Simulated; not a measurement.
# ZnS (F-43m): Sn_Zn, q = −1, part 2 of 2

How does the lattice of ZnS (F-43m) respond to Sn_Zn at charge −1, and which states lie at the filling edge? The model is a cell of 54 host atoms with 1 Zn taken out and 1 Sn put in.

Plane-wave PAW DFT, r2SCAN; relaxation and single points of a defect supercell at fixed charge in a uniform background.

So far: Set-up; Relaxing the atoms, r2SCAN.

## (2) Relaxing the atoms, r2SCAN (continued)

Level of this step: plane-wave PAW DFT, r2SCAN; relaxation of all atoms of a defect supercell at fixed charge in a uniform background; PAW set soft_1.

Step by step:

| step | energy less that of the first step (eV) | largest force component (eV/Å) |
| --- | --- | --- |
| 1 | 0.0000 | 2.7528 |
| 2 | -2.1555 | 1.1838 |
| 3 | -2.8722 | 0.1834 |
| 4 | -2.9675 | 0.2235 |
| 5 | -3.0516 | 0.2131 |
| 6 | -3.1126 | 0.1336 |
| 7 | -3.1481 | 0.1054 |
| 8 | -3.1701 | 0.0955 |
| 9 | -3.1773 | 0.0528 |
| 10 | -3.1773 | 0.0488 |
| 11 | -3.1773 | 0.0528 |
| 12 | -3.1774 | 0.0492 |
| 13 | -3.1779 | 0.0420 |
| 14 | -3.1789 | 0.0037 |
| 15 | -3.1789 | 0.0037 |

Relaxation step 10 was tried and not accepted.

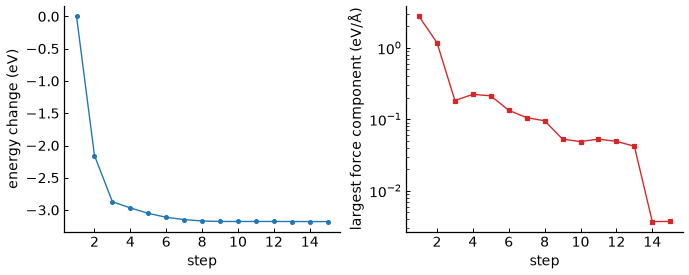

Energy and largest force along the relaxation.

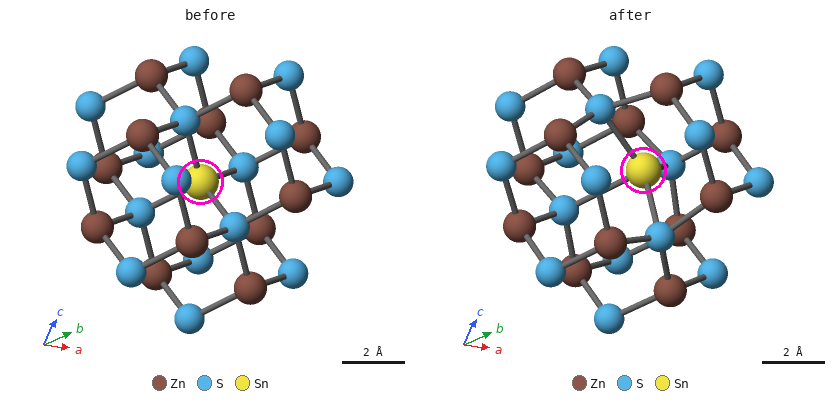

Before and after: the atoms that start within 5 Å of the centre. Sn47, which moves most, is ringed if it is among them.

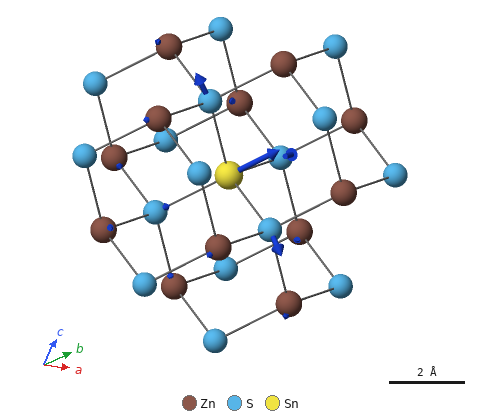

Displacements in the relaxation from the typed sites near the centre, exaggerated, the mean shift taken out; the longest in the cell stands for 0.85 Å.

The atoms that moved most (Å, from the sites as typed, ahead of the random displacement, the mean shift of all atoms taken out):

| atom | dx | dy | dz | length |
| --- | --- | --- | --- | --- |
| Sn47 | 0.490 | 0.491 | 0.492 | 0.850 |
| S40 | -0.326 | 0.220 | 0.220 | 0.451 |
| S28 | 0.220 | -0.326 | 0.220 | 0.450 |
| S24 | 0.219 | 0.219 | -0.324 | 0.449 |
| S22 | 0.075 | 0.075 | 0.074 | 0.129 |
| Zn9 | -0.089 | -0.048 | 0.017 | 0.103 |
| Zn5 | -0.089 | 0.016 | -0.048 | 0.102 |
| Zn35 | 0.016 | -0.089 | -0.048 | 0.102 |

The largest force component ends at 0.0037 eV/Å, within the tolerance of 0.02 eV/Å. The energy fell by 3.18 eV, counted from the randomly displaced start.

Neighbours of Sn47 at the end:

| atom | distance (Å) |
| --- | --- |
| S24 | 2.645 |
| S28 | 2.646 |
| S40 | 2.646 |
| S22 | 3.055 |
| Zn11 | 3.172 |
| Zn53 | 3.172 |
| Zn43 | 3.174 |
| S46 | 3.747 |
| S42 | 3.748 |
| S30 | 3.748 |

## (3) Single point on the relaxed structure

The relaxed structure is kept and the sampling changed to a 2×2×2 shifted mesh. This run also reports how far each state near the gap is spread, and the spin density at the nuclei.

The sampling is now a 2×2×2 shifted mesh.

The input, qm1_M1.point/input.yaml:

```yaml
crystal:
  checkpoint: "../qm1_M1.relax.run"
  host: checkpoint
total_charge: -1
basis:
  ecutwfc: 500
  xc_grid: 2
hamiltonian:
  xc: r2scan
  pseudopotentials: { kind: paw, paw: { folder: soft_1 } }
kpoints:
  mp_grid: { grid: [2, 2, 2], shift: [0.5, 0.5, 0.5] }
magnetization:
  spin_polarized: true
  initial_magnetization: 1
  spin_locking: { lock_magnetization: hard }
scf:
  occupations: { method: fermi_dirac, width: 0.01 }
  max_iter: 100
output:
  forces: true
  eigenvalues: true
  charged_corrections:
    epsilon: 6.09
    static_epsilon: 9.21
    defect_position: [0.666667, 0.333333, 0.666667]
  eigenstates: { localisation: true }
  populations: true
  efg: {}
checkpoint:
  read: "../qm1_M1.relax.run"
  write: "../qm1_M1.point.run"
  compress: false
  write_wavefunctions: false
  write_every: 100000
```

On the command line:

```bash
$ dft run input.yaml --threads 4 --pin off --max-ram 15073MiB --backend cpu --events-out ev --progress --plain --runs-dir out
```

Numbers of over 12 decimals in the logs are rounded to 6 here.

Log:

```text
[...]
crystal.checkpoint: the structure is that of <dir>, a `relax` run, at its step 15: its result, under r2scan at a charge of -1 e; 54 atoms read, 0 with a starting moment; crystal.structure_sha256 for this input is
Sn: output.efg is read without spin–orbit coupling, which moves field gradients at and beside such atoms by some per cent and up to a factor of two; PAW files take it under magnetization.noncollinear and magnetization.spin_orbit
[...]
Crystal: 54 atoms, lattice volume = 1057.178 Å³
Basis set: ecut = 500 eV, 26813 PW (Γ), exchange–correlation on 180×180×180 points (8 copies of the dense FFT grid, shifted against one another)
Bands: 299, of which v1, the nominal top of the filled ones, is band 245 counted from 1 (244 counted from 0)
Symmetry: 1 space group operations
[...]
k-points: 4 of 8 (time reversal used)
[...]
Stability of the state it starts from, as read at its close in the collinear treatment: not read, because the mixer in use, unlike msr1, does not test its closes by its own steps (another_mixer); its run was given moments
Starting moments: Σ|m| = 1 μB on 54 of 54 sites; this step starts from the density that it was given
[...]
SCF iter  12: F=-117004.429795 eV  HF=-117004.429795 eV  |F-HF|=6.56e-9  |Δ(HF+E_count)|=   7.10e-9  Δρ=6.20e-7 (↑6.20e-7 ↓5.92e-7)  dr2=1.52e-8  dr2_τ=1.07e-10  dr2_m=2.68e-10  M=1.000 μB ∫|m|=1.109 μB  ethr=8.27e-12  ⟨swp⟩=3.1  Hψ=6313  notcnv=0
SCF 1 converged in 12 iterations: F = -117004.429795 eV  dr2 = 1.52e-8
[...]
this state was not tested for a lower state beside it, because the mixer in use, unlike msr1, does not test its closes by its own steps (another_mixer; see scf.mixing.algorithm and scf.lower_state_search)
SCF converged after 12 iterations
Magnetization: 1.0000 μB (245.0000 up, 244.0000 down)
Absolute magnetization: 1.1213 μB (∫|ρ↑−ρ↓|, with the PAW one-centre terms)
[...]
Per-site moments (μB) at R_I (Å): [(0.00201842, 0.958307), (-0.000512254, 0.950497), (0.000128568, 0.961967), [... 51 left out ...]
Free energy (F): -117004.429795 eV
[...]
Internal energy: -117004.429795 eV  (E = F + TS)
E sigma→0 (E₀):  -117004.429795 eV
Entropy (-TS):   -0.000000 eV (-0.000 meV/atom)
Fermi energy:    8.785874 (↑ 8.831826, ↓ 8.118341) eV
[...]
--- Forces (eV/Å), atoms counted from 1 ---
  atom   1  Zn     0.02219949     0.00547250     0.02215042
  atom   2  S      0.01500480    -0.04827893     0.01523923
  [... 8 atoms left out ...]
  atom  11  Zn     0.02365318    -0.00582022    -0.00593002
  [... 10 atoms left out ...]
  atom  22  S     -0.11623859    -0.11649436    -0.11681766
  [... 1 atom left out ...]
  atom  24  S      0.01578094     0.01551789    -0.10909715
  [... 3 atoms left out ...]
  atom  28  S      0.01538221    -0.10761872     0.01457152
  atom  29  Zn     0.00525647     0.04401902     0.04397133
  [... 10 atoms left out ...]
  atom  40  S     -0.10571981     0.01487164     0.01460431
  atom  41  Zn     0.04372562     0.00541513     0.04390893
  [... 1 atom left out ...]
  atom  43  Zn    -0.00623471    -0.00611346     0.02413116
  [... 1 atom left out ...]
  atom  45  Zn     0.04355112     0.04394378     0.00557792
  [... 1 atom left out ...]
  atom  47  Sn     0.03656733     0.03838669     0.03958348
  [... 7 atoms left out ...]
  max |Σ_I F_I| component: 1.16e-3 eV/Å
--- PAW observables at the nuclei: V_zz in 10²¹ V/m², potentials from the cell's mean, atoms counted from 1 ---
  [... 20 lines on atoms farther from the defect left out ...]
  atom  11  Zn V_zz =    -1.291825   η = 0.5681   by run symmetry: allowed
            electrostatic potential = -3942.654294 V   contact ρ = 169877.937849 e/Å³   contact ρ_s (e/Å³): all electrons +0.275058, valence +0.271855
  [... 20 lines on atoms farther from the defect left out ...]
  atom  22  S  V_zz =    -4.042552   η = 0.0003   by run symmetry: allowed
[...]
atom  24  S  V_zz =    -6.298173   η = 0.0012   by run symmetry: allowed
[...]
atom  28  S  V_zz =    -6.311648   η = 0.0008   by run symmetry: allowed
[...]
atom  29  Zn V_zz =    -2.900414   η = 0.6407   by run symmetry: allowed
[...]
atom  40  S  V_zz =    -6.319555   η = 0.0006   by run symmetry: allowed
[...]
atom  41  Zn V_zz =    -2.901171   η = 0.6396   by run symmetry: allowed
[...]
atom  43  Zn V_zz =    -1.286641   η = 0.5802   by run symmetry: allowed
[...]
atom  45  Zn V_zz =    -2.901165   η = 0.6388   by run symmetry: allowed
[...]
atom  47  Sn V_zz =   -30.452888   η = 0.0003   by run symmetry: allowed
[...]
--- Charged-cell corrections in eV (Makov–Payne, q = -1.000 e, ε = 6.090 of the electrons, 9.210 with the ions) ---
[...]
E_corr1          = +0.335193  (monopole, q²α_M/2εL)
  F Makov-Payne    = n/a  (the rows are of the electrons' constant alone; dft place-levels tells what screens the charge)
[...]
--- Band table (eV; the first three rows and the last of 8) ---
[...]
[... further k-points left out ...]
--- Löwdin populations: 54 sites ---
  site symbol       q [e]    m [muB]
     0     Zn     10.6788     0.0027
     1      S      7.1354    -0.0006
  [... 8 atoms left out ...]
    10     Zn     10.6687     0.0048
  [... 10 atoms left out ...]
    21      S      7.0412     0.0701
  [... 1 atom left out ...]
    23      S      6.9862     0.0240
  [... 3 atoms left out ...]
    27      S      6.9864     0.0241
    28     Zn     10.6816     0.0030
  [... 10 atoms left out ...]
    39      S      6.9866     0.0241
    40     Zn     10.6816     0.0030
  [... 1 atom left out ...]
    42     Zn     10.6687     0.0047
  [... 1 atom left out ...]
    44     Zn     10.6816     0.0030
  [... 1 atom left out ...]
    46     Sn     14.0434     0.5961
  [... 7 atoms left out ...]
  spilling = 0.010710 (of n_electrons = 489.000000)
```

Elapsed: 8.5 min, on 4 threads of Arm Neoverse V1, shared host; peak memory 8.2 GiB.

Under r2SCAN at a 2×2×2 shifted mesh the largest force component on this structure is 0.12 eV/Å, so it isn't at rest in these settings.

From eigenstates.tsv, first k-point; energies on the run's zero. The participation number counts the atoms that a state is spread over, of 54; bands count from 0.

| spin | band | energy (eV) | occupation | participation | largest share on | share |
| --- | --- | --- | --- | --- | --- | --- |
| down | 238 | 5.280 | 1.00 | 39.1 | S32 | 0.05 |
| down | 239 | 5.280 | 1.00 | 39.0 | S16 | 0.05 |
| down | 240 | 5.286 | 1.00 | 14.9 | S22 | 0.21 |
| down | 241 | 5.689 | 1.00 | 38.3 | S32 | 0.05 |
| down | 242 | 5.690 | 1.00 | 38.3 | S16 | 0.05 |
| down | 243 | 6.912 | 1.00 | 6.2 | Sn47 | 0.28 |
| down | 244 | 8.897 | 0.00 | 51.2 | Sn47 | 0.03 |
| down | 245 | 9.362 | 0.00 | 14.5 | Sn47 | 0.23 |
| down | 246 | 9.639 | 0.00 | 45.8 | Zn7 | 0.03 |
| down | 247 | 9.832 | 0.00 | 41.3 | Zn13 | 0.05 |
| down | 248 | 9.854 | 0.00 | 45.7 | Sn47 | 0.05 |
| up | 239 | 5.266 | 1.00 | 39.8 | S32 | 0.05 |
| up | 240 | 5.266 | 1.00 | 39.8 | S16 | 0.05 |
| up | 241 | 5.678 | 1.00 | 38.9 | S32 | 0.05 |
| up | 242 | 5.678 | 1.00 | 38.8 | S16 | 0.05 |
| up | 243 | 6.708 | 1.00 | 6.6 | Sn47 | 0.25 |
| up | 244 | 8.571 | 1.00 | 7.9 | Sn47 | 0.32 |
| up | 245 | 8.989 | 0.00 | 46.5 | Sn47 | 0.06 |
| up | 246 | 9.610 | 0.00 | 45.8 | Zn3 | 0.03 |
| up | 247 | 9.793 | 0.00 | 40.8 | Zn21 | 0.06 |
| up | 248 | 9.801 | 0.00 | 30.6 | Sn47 | 0.12 |
| up | 249 | 9.801 | 0.00 | 30.6 | Sn47 | 0.12 |

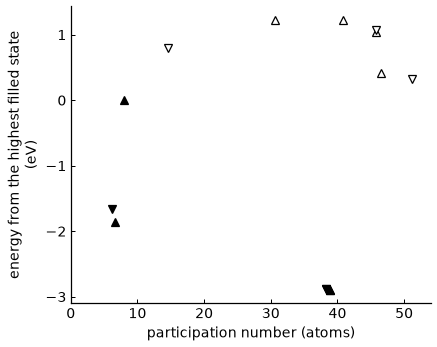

States next to the filling edge at the first k-point: energy against spread. Filled marks are occupied, open marks empty; triangles up and down are the spins.

Under r2SCAN at the first k-point of a 2×2×2 shifted mesh, the highest filled state is spin up, spread over 8 of 54 atoms, and the lowest empty one, 0.33 eV above it, is spin down, spread over 51 of 54 atoms.

Valence electrons by atom (Löwdin), nearest atoms first, with the excess over far atoms of the same element, which can also hold differences between inequivalent host sites (the log counts sites from 0):

| atom | distance from the centre (Å) | electrons | excess |
| --- | --- | --- | --- |
| Sn47 | 0.85 | 14.043 | - |
| S22 | 2.21 | 7.041 | -0.098 |
| S24 | 2.77 | 6.986 | -0.153 |
| S40 | 2.78 | 6.987 | -0.153 |
| S28 | 2.78 | 6.986 | -0.153 |
| Zn41 | 3.73 | 10.682 | 0.002 |
| Zn29 | 3.74 | 10.682 | 0.002 |
| Zn45 | 3.74 | 10.682 | 0.002 |

The largest moments in the atoms' spheres: Sn47 0.17, S22 0.05, S40 0.02, S28 0.02, S24 0.02, S46 0.02 μB.

Contact couplings A = (2/3) μ0 ge μB gN μN ρs / (2S h), for each element's most abundant magnetic isotope:

| atom | isotope | distance from the centre (Å) | contact spin density (e/Å³) | A (MHz) |
| --- | --- | --- | --- | --- |
| Sn47 | 119Sn | 0.85 | 5.24 | -1302.2 |
| S22 | 33S | 2.21 | 2.43 | 123.9 |
| S46 | 33S | 4.46 | 0.809 | 41.2 |
| S42 | 33S | 4.45 | 0.806 | 41.0 |
| S30 | 33S | 4.46 | 0.806 | 41.0 |
| Zn17 | 67Zn | 6.56 | 0.308 | 12.8 |
| Zn7 | 67Zn | 6.56 | 0.307 | 12.7 |
| Zn49 | 67Zn | 6.56 | 0.307 | 12.7 |
| Zn11 | 67Zn | 3.83 | 0.275 | 11.4 |
| Zn53 | 67Zn | 3.83 | 0.274 | 11.4 |

From the caveats of place-levels on the r2SCAN run of this state at a 2×2×2 shifted mesh, each cut to its opening words:

- charge −1 (1 μB): a band-filling correction moves a carrier to the host's band edge, which changes its energy by -0.382 eV
- charge −1 (1 μB): its alignment with the host at atomic sites is doubtful: the mean over the far sites moves by +0.1682 eV from their farther parts to their nearer, more than [...]
- charge −1 (1 μB): flagged: stability check not made

## (4) Results

```json
{
  "charge": "−1",
  "total moment": "1.00 μB, locked in the input",
  "energy gained in the first finished relaxation of this state as set up": "3.18 eV, from the randomly displaced start",
  "largest displacement from the ideal sites": "0.85 Å",
  "neighbours of Sn47": "S 2.65, S 2.65, S 2.65, S 3.06, Zn 3.17, Zn 3.17, Zn 3.17 Å",
  "move of Sn47 off its site": "0.85 Å",
  "highest filled state at the first k-point": "spin up, spread over 8 of 54 atoms",
  "lowest empty state at the first k-point": "0.33 eV above it, spin down, spread over 51 of 54 atoms"
}
```

In words: At charge −1 the cell relaxes by 3.18 eV from its start (a figure that depends in part on that start) in its first finished relaxation; after the last one (r2SCAN) atoms stand up to 0.85 Å from the ideal sites; at the first k-point the highest filled state is spread over 8 of 54 atoms and the lowest empty one lies 0.33 eV above it. place-levels (r2SCAN) holds charge −1 at 1 μB, and puts (0/−1) at 2.87 eV (with band filling) above the valence top, with a gap of 2.70 eV. The energy fell by 3.179 eV from the randomly displaced start; against the sites as typed, Sn47 ends farthest off, by 0.85 Å, once the mean shift is taken out. Sn47 ends 0.85 Å from where it was put, so the defect's name tells the start alone. Against a neutral run at the same places, place-levels reads the difference in charge as narrow (0.82 Å where it is widest against the cell, wide from 1.62 Å); the carrier so read can be that of either run. Under r2SCAN at a 2×2×2 shifted mesh, the place-levels run that reads this state adds a band-filling term of -0.38 eV, which it does where it finds carriers beyond a band edge of the host. Keep in mind: r2SCAN makes the gap too small and tends to spread out bound carriers; spin–orbit coupling, which can matter with heavy atoms, is left out; force components of up to 0.12 eV/Å remain in a run at the final settings.

[Logs are printed without paths, hosts, clocks, repeated set-up lines and the standing remarks that a program may print on its own settings, such as how far it seeks lower states.]

[Hosts, paths, dates, database ids (printed as entryN), source tags and the programs' standing remarks are cut or masked in the printed files.]

[A defect's name tells the site on which it was built; relaxed atoms can leave that site.]

[For some hosts the program warned that the k-mesh of the response run may be too coarse for force constants and the static dielectric constant; such warnings are not shown here.]
